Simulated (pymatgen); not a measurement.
# MgMnO₃ in two crystal structures

MgMnO₃ is shown here in two structures: trigonal R3̄ with a = 4.934 Å and c = 13.696 Å, and orthorhombic Pnma with a = 5.228 Å, b = 7.304 Å and c = 5.008 Å; both cells were computed by DFT. Both are simulations from the crystal structure: Co Kα radiation (1.7903 Å), from 0° to 60°, kinematic theory, B factors of 1.0 to 1.1 Å². Lines under 1 % of the strongest are left out.

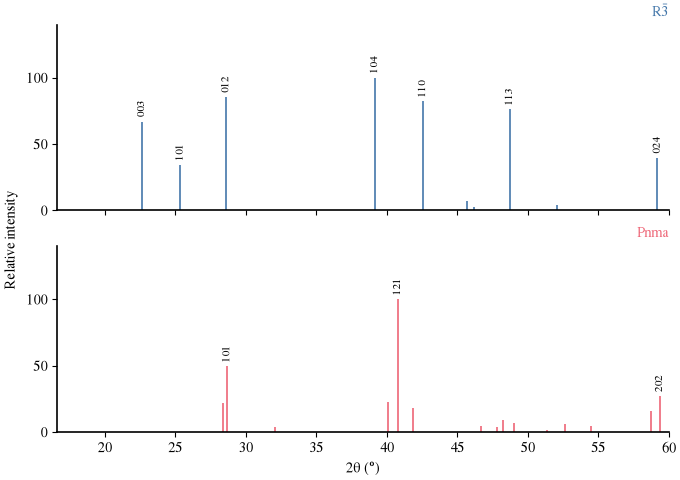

A line at 39.15° (100 %) points to R3̄: Pnma has none within 0.6° of it. A line at 40.77° (100 %) points to Pnma: R3̄ has none within 0.6° of it. Both take about 9.6 Å³ an atom, so the density would hardly tell them apart. The simulation doesn't tell which of the two is stable.

Run times and hardware (pymatgen, X-ray powder pattern, MgMnO3): 2 runs, 2.5 to 2.6 s each, on 1 thread of AMD EPYC 7R43 (Zen 3), shared host.
